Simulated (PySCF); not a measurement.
# hexafluoroethane (C₂F₆): NMR shifts at several levels of theory

How much do the NMR shifts of hexafluoroethane (C₂F₆) (`FC(F)(F)C(F)(F)F`) depend on the level of theory, and what does each level cost?

Computed with PySCF 2.14.0, with density-fitted response routines of our own, on a single molecule in the gas phase. Atoms are numbered from 0 throughout.

**Measured values to compare with.**

From M. E. Harding, PhD thesis, Mainz 2008 (Harding, Lenhart, Auer, Gauss, JCP 2008, 128, 244111), for the gas: ¹⁹F shielding of F0, F2, F3, F5, F6, F7 282.6 ppm.

How close the calculation comes is told below.

## Step 1: The molecule as given

8 atoms, charge 0, multiplicity 1; geometry from: GFN2-xTB.

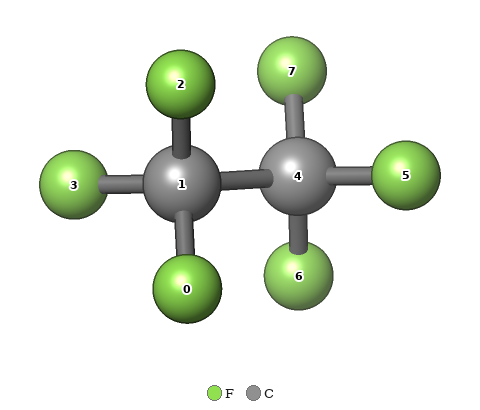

As it starts; fluorine green, carbon grey, atoms numbered.

## Step 2: Geometry optimisation at PBE0-D3(BJ)/def2-SVP

The job: settings as JSON, then the geometry in Å.

```
{"job": {"xc": "PBE0", "basis": "def2-SVP", "d3": "d3bj", "grid": 1, "kind": "geom"}, "charge": 0, "multiplicity": 1}
F      1.399414    -0.292322    -1.031753
C      0.768188    -0.069173     0.114777
F      1.260261     1.038854     0.656012
F      1.016651    -1.083283     0.935154
C     -0.765759     0.072656    -0.122341
F     -1.020441     1.084735    -0.942958
F     -1.256428    -1.037790    -0.660153
F     -1.392828     0.295735     1.026698
```

The log of the run:

```text
step   0  E = -674.12320619  max force = 0.005978
step   1  E = -674.12370545  max force = 0.003172
step   2  E = -674.12393771  max force = 0.000501
step   3  E = -674.12394941  max force = 0.000263
optimisation converged
```

Run time: 29 s. Hardware: 1 thread, shared host.

Along the way:

| step | energy from step 0 (eV) | largest force component (eV/Å) |
| --- | --- | --- |
| 0 | 0.0000 | 0.3074 |
| 1 | -0.0136 | 0.1631 |
| 2 | -0.0199 | 0.0258 |
| 3 | -0.0202 | 0.0135 |

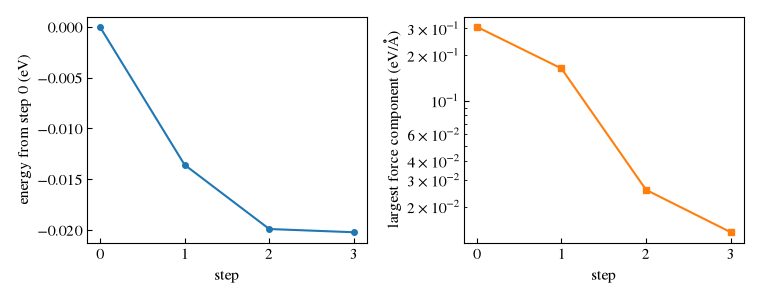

Energy and force, step by step.

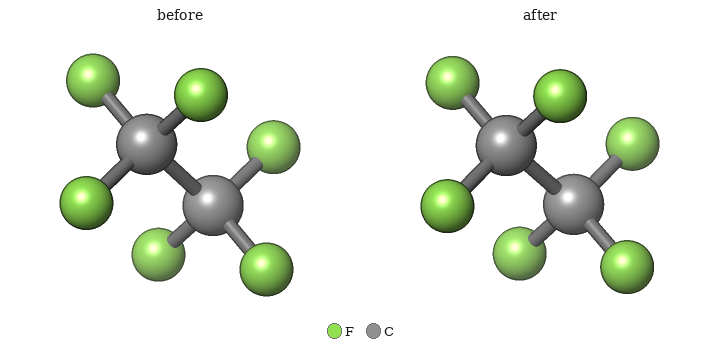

Before and after, at one scale.

Distances of close pairs at the start and the end, largest changes first:

| bond | before (Å) | after (Å) | change (Å) |
| --- | --- | --- | --- |
| C1–C4 | 1.559 | 1.543 | -0.016 |
| C4–F7 | 1.328 | 1.323 | -0.004 |
| F0–C1 | 1.328 | 1.323 | -0.004 |
| C4–F6 | 1.328 | 1.324 | -0.004 |
| C1–F3 | 1.328 | 1.324 | -0.004 |
| C1–F2 | 1.328 | 1.324 | -0.004 |
| C4–F5 | 1.328 | 1.324 | -0.004 |

The end geometry stands in the next job.

| at the end point | value |
| --- | --- |
| point group (found at 0.08 Å tolerance) | D3d |
| rotational constants (GHz, main isotopes) | 2.859, 1.857, 1.856 |
| dipole moment (D) | 0.00 |

## Step 3: NMR shieldings: OPBE/pcSseg-2

The job: settings as JSON, then the geometry in Å.

```
{"job": {"kind": "nmr", "xc": "OPBE", "basis": "pcSseg-2", "pop": false}, "charge": 0, "multiplicity": 1}
F      1.389686    -0.297026    -1.013261
C      0.757388    -0.075488     0.127935
F      1.231334     1.030605     0.679267
F      0.969294    -1.094222     0.946169
C     -0.755110     0.077932    -0.134153
F     -0.967155     1.095587    -0.953563
F     -1.229240    -1.028888    -0.683944
F     -1.387139     0.300911     1.006985
```

With the program's defaults for keys left out, this is: GIAO OPBE/pcSseg-2 NMR shielding, non-relativistic, gas phase.

The log of the run:

```text
coarse grid: 8688 points
cycle   1  E = -674.9996160663  dE =  1.510e+00  |g| = 1.251e+00  |ddm| = 2.021e+00
cycle   2  E = -674.2883118070  dE =  7.113e-01  |g| = 2.538e+00  |ddm| = 1.340e+00
cycle   3  E = -675.2293416892  dE = -9.410e-01  |g| = 7.369e-02  |ddm| = 9.484e-01
cycle   4  E = -675.2300937607  dE = -7.521e-04  |g| = 3.696e-02  |ddm| = 7.894e-02
cycle   5  E = -675.2303507868  dE = -2.570e-04  |g| = 5.624e-03  |ddm| = 2.916e-02
cycle   6  E = -675.2303547782  dE = -3.991e-06  |g| = 9.007e-04  |ddm| = 2.340e-03
final grid: 92040 points
cycle   7  E = -675.2199998307  dE = -3.463e-04  |g| = 2.817e-02  |ddm| = 6.905e-02
cycle   8  E = -675.2198688318  dE =  1.310e-04  |g| = 4.130e-02  |ddm| = 2.288e-02
cycle   9  E = -675.2200904727  dE = -2.216e-04  |g| = 5.790e-03  |ddm| = 1.484e-02
cycle  10  E = -675.2200966894  dE = -6.217e-06  |g| = 4.915e-04  |ddm| = 3.198e-03
cycle  11  E = -675.2200967203  dE = -3.097e-08  |g| = 6.720e-05  |ddm| = 2.602e-04
cycle  12  E = -675.2200967204  dE = -1.000e-10  |g| = 5.839e-05  |ddm| = 4.841e-05
cycle  13  E = -675.2200967209  dE = -4.948e-10  |g| = 6.457e-06  |ddm| = 2.468e-05
converged SCF energy = -675.2200967209

GIAO shielding tensors (ppm)
atom      isotropic    diamagn.    paramagn.     s11        s22        s33       span
  0 F      264.942     468.819    -203.877    194.804    262.965    337.057    142.254
  1 C       58.134     244.735    -186.601     40.844     66.767     66.791     25.947
  2 F      264.884     468.826    -203.941    194.669    262.764    337.221    142.552
  3 F      264.837     468.840    -204.004    194.579    262.697    337.233    142.654
  4 C       58.132     244.735    -186.603     40.842     66.767     66.788     25.946
  5 F      264.875     468.818    -203.944    194.649    262.770    337.205    142.556
  6 F      264.867     468.828    -203.961    194.638    262.735    337.227    142.589
  7 F      264.916     468.845    -203.929    194.753    262.916    337.080    142.326
```

Run time: 68 s. Hardware: 1 thread, shared host.

The references, computed at this level on geometries of the same kind, shield at (ppm): ¹³C TMS 184.4, ¹⁹F CFCl3 155.1. Their shielding less the atom's gives the shift. The references are single molecules in the gas phase, so shifts against H2O, NH3, PH3, H3PO4 or CFCl3 are not on the usual liquid scales and can be off by tens of ppm. Atoms listed in one row are averaged.

| atoms | environment | σ (ppm) | δ (ppm) | measured |
| --- | --- | --- | --- | --- |
| C1, C4 | CF3 carbon | 58.1 | 126.3 | – |
| F0, F2, F3, F5, F6, F7 | fluorine of a CF3 group | 264.9 | -109.7 | 282.6 (σ) |

Measured data from: gas, 300 K; M. E. Harding, PhD thesis, Mainz 2008 (Harding, Lenhart, Auer, Gauss, JCP 2008, 128, 244111). (σ) marks an absolute shielding.

## Step 4: NMR shieldings: B97-2/pcSseg-2

Settings changed since step 3:

```diff
@@ -1,2 +1,2 @@
-{"job": {"kind": "nmr", "xc": "OPBE", "basis": "pcSseg-2", "pop": false}, "charge": 0, "multiplicity": 1}
+{"job": {"kind": "nmr", "xc": "B97-2", "basis": "pcSseg-2", "pop": false}, "charge": 0, "multiplicity": 1}
 F      1.389686    -0.297026    -1.013261
```

Method: GIAO B97-2/pcSseg-2 NMR shielding, non-relativistic, gas phase.

The log of the run:

```text
coarse grid: 8688 points
cycle   1  E = -675.1169609953  dE =  1.606e+00  |g| = 1.315e+00  |ddm| = 2.004e+00
cycle   2  E = -674.7003819753  dE =  4.166e-01  |g| = 2.169e+00  |ddm| = 1.263e+00
cycle   3  E = -675.3809505978  dE = -6.806e-01  |g| = 3.568e-02  |ddm| = 8.016e-01
cycle   4  E = -675.3811295251  dE = -1.789e-04  |g| = 1.274e-02  |ddm| = 2.841e-02
cycle   5  E = -675.3811518091  dE = -2.228e-05  |g| = 1.251e-03  |ddm| = 6.604e-03
cycle   6  E = -675.3811519943  dE = -1.851e-07  |g| = 4.130e-04  |ddm| = 8.620e-04
final grid: 92040 points
cycle   7  E = -675.3624596776  dE = -1.060e-04  |g| = 1.383e-02  |ddm| = 4.019e-02
cycle   8  E = -675.3624358482  dE =  2.383e-05  |g| = 1.883e-02  |ddm| = 9.981e-03
cycle   9  E = -675.3624831404  dE = -4.729e-05  |g| = 1.197e-03  |ddm| = 6.246e-03
cycle  10  E = -675.3624833976  dE = -2.572e-07  |g| = 1.167e-04  |ddm| = 6.926e-04
cycle  11  E = -675.3624833995  dE = -1.929e-09  |g| = 1.342e-05  |ddm| = 5.779e-05
cycle  12  E = -675.3624833995  dE = -1.273e-11  |g| = 8.633e-06  |ddm| = 7.490e-06
converged SCF energy = -675.3624833995

GIAO shielding tensors (ppm)
atom      isotropic    diamagn.    paramagn.     s11        s22        s33       span
  0 F      274.835     467.769    -192.934    200.720    273.154    350.631    149.911
  1 C       58.735     242.325    -183.590     44.124     66.028     66.052     21.928
  2 F      274.772     467.777    -193.005    200.584    272.945    350.786    150.202
  3 F      274.724     467.790    -193.067    200.492    272.878    350.801    150.308
  4 C       58.733     242.325    -183.592     44.122     66.028     66.050     21.927
  5 F      274.762     467.771    -193.008    200.562    272.951    350.774    150.212
  6 F      274.754     467.779    -193.025    200.554    272.916    350.793    150.238
  7 F      274.809     467.792    -192.983    200.670    273.105    350.652    149.982
```

It took 58 s on 1 thread, shared host.

In short: δ C1 124.7, F0 -97.4 ppm (means over like atoms).

## Step 5: NMR shieldings: B3LYP/pcSseg-2

Settings changed since step 4:

```diff
@@ -1,2 +1,2 @@
-{"job": {"kind": "nmr", "xc": "B97-2", "basis": "pcSseg-2", "pop": false}, "charge": 0, "multiplicity": 1}
+{"job": {"kind": "nmr", "xc": "B3LYP", "basis": "pcSseg-2", "pop": false}, "charge": 0, "multiplicity": 1}
 F      1.389686    -0.297026    -1.013261
```

With the program's defaults for keys left out, this is: GIAO B3LYP/pcSseg-2 NMR shielding, non-relativistic, gas phase.

The log of the run:

```text
coarse grid: 8688 points
cycle   1  E = -675.3251495834  dE =  1.601e+00  |g| = 1.315e+00  |ddm| = 1.999e+00
cycle   2  E = -674.8515348477  dE =  4.736e-01  |g| = 2.268e+00  |ddm| = 1.319e+00
cycle   3  E = -675.5876216918  dE = -7.361e-01  |g| = 3.893e-02  |ddm| = 8.436e-01
cycle   4  E = -675.5878146375  dE = -1.929e-04  |g| = 1.564e-02  |ddm| = 2.767e-02
cycle   5  E = -675.5878446329  dE = -3.000e-05  |g| = 2.499e-03  |ddm| = 6.800e-03
cycle   6  E = -675.5878456687  dE = -1.036e-06  |g| = 6.827e-04  |ddm| = 1.784e-03
final grid: 92040 points
cycle   7  E = -675.5706199542  dE = -8.231e-05  |g| = 4.705e-03  |ddm| = 2.517e-02
cycle   8  E = -675.5706168494  dE =  3.105e-06  |g| = 6.701e-03  |ddm| = 3.614e-03
cycle   9  E = -675.5706227239  dE = -5.874e-06  |g| = 4.333e-04  |ddm| = 2.212e-03
cycle  10  E = -675.5706227527  dE = -2.882e-08  |g| = 1.597e-04  |ddm| = 3.273e-04
cycle  11  E = -675.5706227571  dE = -4.429e-09  |g| = 1.700e-05  |ddm| = 9.033e-05
cycle  12  E = -675.5706227572  dE = -2.706e-11  |g| = 8.809e-06  |ddm| = 8.717e-06
converged SCF energy = -675.5706227572

GIAO shielding tensors (ppm)
atom      isotropic    diamagn.    paramagn.     s11        s22        s33       span
  0 F      268.784     467.955    -199.171    192.630    266.474    347.247    154.617
  1 C       51.596     240.573    -188.977     36.806     58.977     59.004     22.198
  2 F      268.723     467.964    -199.241    192.502    266.263    347.405    154.904
  3 F      268.671     467.978    -199.307    192.399    266.193    347.421    155.022
  4 C       51.594     240.573    -188.978     36.804     58.978     59.001     22.197
  5 F      268.712     467.959    -199.247    192.472    266.271    347.393    154.922
  6 F      268.705     467.967    -199.262    192.470    266.232    347.413    154.942
  7 F      268.756     467.977    -199.221    192.578    266.423    347.269    154.691
```

It took 59 s on 1 thread, shared host.

This run: δ C1 127.6, F0 -99.0 ppm (means over like atoms).

## Step 6: NMR shieldings: HF/pcSseg-2

Settings changed since step 5:

```diff
@@ -1,2 +1,2 @@
-{"job": {"kind": "nmr", "xc": "B3LYP", "basis": "pcSseg-2", "pop": false}, "charge": 0, "multiplicity": 1}
+{"job": {"kind": "nmr", "xc": "HF", "basis": "pcSseg-2", "pop": false}, "charge": 0, "multiplicity": 1}
 F      1.389686    -0.297026    -1.013261
```

Method: GIAO HF/pcSseg-2 NMR shielding, non-relativistic, gas phase.

The log of the run:

```text
final grid: 92040 points
cycle   1  E = -672.3289703262  dE =  1.859e+00  |g| = 1.342e+00  |ddm| = 1.968e+00
cycle   2  E = -672.5406306588  dE = -2.117e-01  |g| = 8.833e-01  |ddm| = 9.165e-01
cycle   3  E = -672.6541901119  dE = -1.136e-01  |g| = 8.828e-02  |ddm| = 3.261e-01
cycle   4  E = -672.6562124321  dE = -2.022e-03  |g| = 2.728e-02  |ddm| = 6.982e-02
cycle   5  E = -672.6564590771  dE = -2.466e-04  |g| = 5.053e-03  |ddm| = 2.673e-02
cycle   6  E = -672.6564732724  dE = -1.420e-05  |g| = 1.085e-03  |ddm| = 6.281e-03
cycle   7  E = -672.6564737349  dE = -4.625e-07  |g| = 1.938e-04  |ddm| = 9.756e-04
cycle   8  E = -672.6564737473  dE = -1.249e-08  |g| = 2.904e-05  |ddm| = 1.877e-04
cycle   9  E = -672.6564737477  dE = -3.349e-10  |g| = 7.156e-06  |ddm| = 3.932e-05
converged SCF energy = -672.6564737477

GIAO shielding tensors (ppm)
atom      isotropic    diamagn.    paramagn.     s11        s22        s33       span
  0 F      312.659     465.938    -153.280    235.915    315.079    386.982    151.068
  1 C       83.219     238.241    -155.021     75.610     87.013     87.035     11.424
  2 F      312.592     465.945    -153.353    235.787    314.880    387.108    151.321
  3 F      312.555     465.957    -153.402    235.715    314.828    387.122    151.406
  4 C       83.219     238.241    -155.022     75.609     87.014     87.033     11.424
  5 F      312.589     465.939    -153.350    235.775    314.892    387.100    151.326
  6 F      312.578     465.947    -153.370    235.762    314.856    387.115    151.353
  7 F      312.636     465.959    -153.323    235.871    315.037    386.999    151.129
```

It took 33 s on 1 thread, shared host.

This run: δ C1 108.3, F0 -67.3 ppm (means over like atoms).

## Step 7: Shielding tensors: LC-wPBE/pcSseg-2

Settings changed since step 6:

```diff
@@ -1,2 +1,2 @@
-{"job": {"kind": "nmr", "xc": "HF", "basis": "pcSseg-2", "pop": false}, "charge": 0, "multiplicity": 1}
+{"job": {"kind": "nmr", "xc": "LC-wPBE", "basis": "pcSseg-2", "pop": false}, "charge": 0, "multiplicity": 1}
 F      1.389686    -0.297026    -1.013261
```

Level: GIAO LC-wPBE/pcSseg-2 NMR shielding, non-relativistic, gas phase.

The log of the run:

```text
coarse grid: 8688 points
cycle   1  E = -674.8712370569  dE =  1.810e+00  |g| = 1.427e+00  |ddm| = 1.945e+00
cycle   2  E = -674.8183829300  dE =  5.285e-02  |g| = 1.697e+00  |ddm| = 1.179e+00
cycle   3  E = -675.2115804347  dE = -3.932e-01  |g| = 7.603e-02  |ddm| = 5.743e-01
cycle   4  E = -675.2124788959  dE = -8.985e-04  |g| = 2.392e-02  |ddm| = 4.859e-02
cycle   5  E = -675.2125976135  dE = -1.187e-04  |g| = 3.343e-03  |ddm| = 2.134e-02
cycle   6  E = -675.2126025654  dE = -4.952e-06  |g| = 9.241e-04  |ddm| = 5.245e-03
final grid: 92040 points
cycle   7  E = -675.2128970369  dE = -2.384e-04  |g| = 1.404e-02  |ddm| = 3.949e-02
cycle   8  E = -675.2128936334  dE =  3.404e-06  |g| = 1.543e-02  |ddm| = 9.143e-03
cycle   9  E = -675.2129225757  dE = -2.894e-05  |g| = 4.643e-04  |ddm| = 4.453e-03
cycle  10  E = -675.2129225551  dE =  2.058e-08  |g| = 2.412e-04  |ddm| = 3.234e-04
cycle  11  E = -675.2129225646  dE = -9.479e-09  |g| = 1.779e-05  |ddm| = 1.420e-04
cycle  12  E = -675.2129225648  dE = -1.630e-10  |g| = 4.947e-06  |ddm| = 3.033e-05
converged SCF energy = -675.2129225648

GIAO shielding tensors (ppm)
atom      isotropic    diamagn.    paramagn.     s11        s22        s33       span
  0 F      277.854     466.828    -188.974    202.701    279.390    351.470    148.768
  1 C       58.492     242.533    -184.041     43.049     66.202     66.225     23.176
  2 F      277.781     466.836    -189.055    202.548    279.171    351.624    149.075
  3 F      277.741     466.847    -189.106    202.474    279.105    351.644    149.170
  4 C       58.491     242.533    -184.042     43.047     66.203     66.223     23.176
  5 F      277.780     466.828    -189.048    202.544    279.179    351.616    149.072
  6 F      277.764     466.838    -189.074    202.519    279.142    351.631    149.112
  7 F      277.828     466.850    -189.022    202.651    279.341    351.491    148.840
```

Wall time 88 s (1 thread, shared host).

Key values: δ C1 129.8, F0 -74.2 ppm (means over like atoms).

## Step 8: Shielding tensors: KT3/pcSseg-2

Settings changed since step 7:

```diff
@@ -1,2 +1,2 @@
-{"job": {"kind": "nmr", "xc": "LC-wPBE", "basis": "pcSseg-2", "pop": false}, "charge": 0, "multiplicity": 1}
+{"job": {"kind": "nmr", "xc": "KT3", "basis": "pcSseg-2", "pop": false}, "charge": 0, "multiplicity": 1}
 F      1.389686    -0.297026    -1.013261
```

With the program's defaults for keys left out, this is: GIAO KT3/pcSseg-2 NMR shielding, non-relativistic, gas phase.

The log of the run:

```text
coarse grid: 8688 points
cycle   1  E = -683.4311067372  dE =  1.607e+00  |g| = 1.537e+00  |ddm| = 1.985e+00
cycle   2  E = -682.3771215613  dE =  1.054e+00  |g| = 3.087e+00  |ddm| = 1.710e+00
cycle   3  E = -683.7702267710  dE = -1.393e+00  |g| = 1.188e-01  |ddm| = 1.240e+00
cycle   4  E = -683.7722149799  dE = -1.988e-03  |g| = 5.810e-02  |ddm| = 1.242e-01
cycle   5  E = -683.7728576430  dE = -6.427e-04  |g| = 7.104e-03  |ddm| = 4.420e-02
cycle   6  E = -683.7728641501  dE = -6.507e-06  |g| = 1.320e-03  |ddm| = 3.069e-03
final grid: 92040 points
cycle   7  E = -683.7588519939  dE = -4.644e-04  |g| = 4.537e-02  |ddm| = 1.147e-01
cycle   8  E = -683.7582786594  dE =  5.733e-04  |g| = 7.706e-02  |ddm| = 4.116e-02
cycle   9  E = -683.7591189176  dE = -8.403e-04  |g| = 4.602e-03  |ddm| = 2.823e-02
cycle  10  E = -683.7591229370  dE = -4.019e-06  |g| = 4.879e-04  |ddm| = 3.040e-03
cycle  11  E = -683.7591229723  dE = -3.537e-08  |g| = 5.742e-05  |ddm| = 2.905e-04
cycle  12  E = -683.7591229725  dE = -1.919e-10  |g| = 4.296e-05  |ddm| = 3.659e-05
cycle  13  E = -683.7591229728  dE = -2.751e-10  |g| = 4.782e-06  |ddm| = 1.901e-05
converged SCF energy = -683.7591229728

GIAO shielding tensors (ppm)
atom      isotropic    diamagn.    paramagn.     s11        s22        s33       span
  0 F      261.932     469.170    -207.238    189.035    255.813    340.948    151.913
  1 C       56.971     243.616    -186.646     40.375     65.256     65.280     24.905
  2 F      261.869     469.181    -207.312    188.896    255.604    341.107    152.211
  3 F      261.822     469.196    -207.374    188.806    255.538    341.122    152.316
  4 C       56.969     243.616    -186.647     40.373     65.256     65.278     24.905
  5 F      261.861     469.174    -207.313    188.876    255.613    341.094    152.218
  6 F      261.851     469.184    -207.333    188.865    255.574    341.113    152.248
  7 F      261.905     469.196    -207.290    188.984    255.763    340.969    151.986
```

It took 70 s on 1 thread, shared host.

Key values: δ C1 124.3, F0 -115.0 ppm (means over like atoms).

## Step 9: Run by run: NMR shifts

Shifts (ppm), means over like atoms, with basis size and wall time:

| run | C1 | F0 | functions | time |
| --- | --- | --- | --- | --- |
| OPBE/pcSseg-2 | 126.3 | -109.7 | 288 | 68 s |
| B97-2/pcSseg-2 | 124.7 | -97.4 | 288 | 58 s |
| B3LYP/pcSseg-2 | 127.6 | -99.0 | 288 | 59 s |
| HF/pcSseg-2 | 108.3 | -67.3 | 288 | 33 s |
| LC-wPBE/pcSseg-2 | 129.8 | -74.2 | 288 | 88 s |
| KT3/pcSseg-2 | 124.3 | -115.0 | 288 | 70 s |

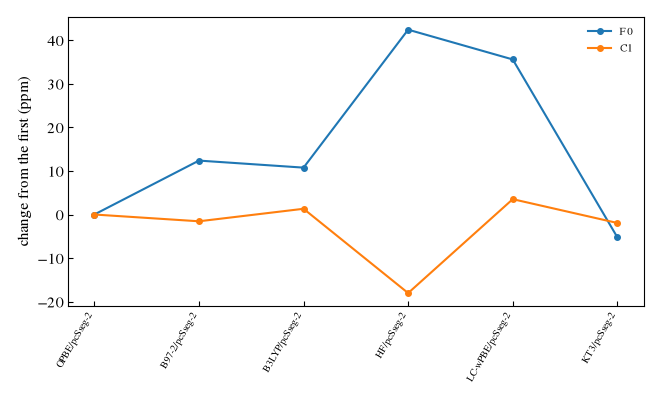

How the tabulated atoms move from run to run.

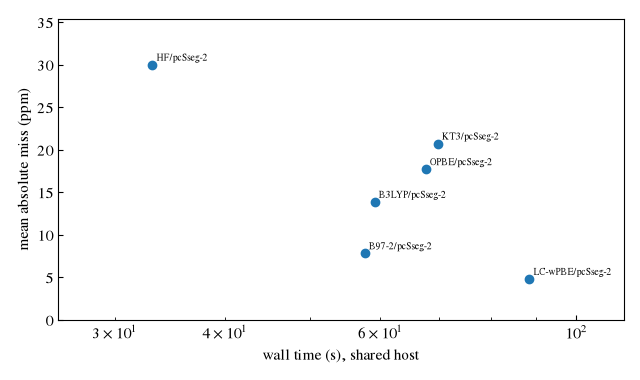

Cost against miss for the one measured ¹⁹F shielding.

## Step 10: Summary of results

| quantity | value |
| --- | --- |
| point group | D3d |
| rotational constants (main isotopes) | 2.86, 1.86, 1.86 GHz |
| ¹³C shifts against TMS (OPBE/pcSseg-2, means over atoms taken as alike) | 126.3 ppm |
| ¹⁹F shifts against CFCl3 (OPBE/pcSseg-2, means over atoms taken as alike) | -109.7 ppm |
| measured, and computed on the same scale | F0 σ 282.6, 264.9 ppm |
| range of the shift of F0 | -115.0 to -67.3 ppm |

**Reading.** Single values in the summary come from the first run of each kind that ended normally (OPBE/pcSseg-2), which need not be the best level. Over 3 steps the energy fell by 0.020 eV; of the close pairs, C1–C4 changed most, 1.559 to 1.543 Å. At OPBE/pcSseg-2: The largest span, 142 ppm, is at F0, F2, F3, F5, F6, F7, where the paramagnetic term is -204 ppm. The one measured ¹⁹F shielding is missed by -17.7 ppm (computed less measured, unscaled). Vibration and temperature are missing from the calculation, so part of the miss against the measured shifts is not the functional's. In ppm, F0 (with its like atoms) moves most: its shift spreads over 47.6 ppm, from -115.0 (KT3/pcSseg-2) to -67.3 (HF/pcSseg-2). For the one measured ¹⁹F shielding, LC-wPBE/pcSseg-2 misses least (4.8 ppm, 88 s) and HF/pcSseg-2 most (30.0 ppm, 33 s). One molecule ranks no method: errors cancel, and vibration and temperature are missing from all runs.
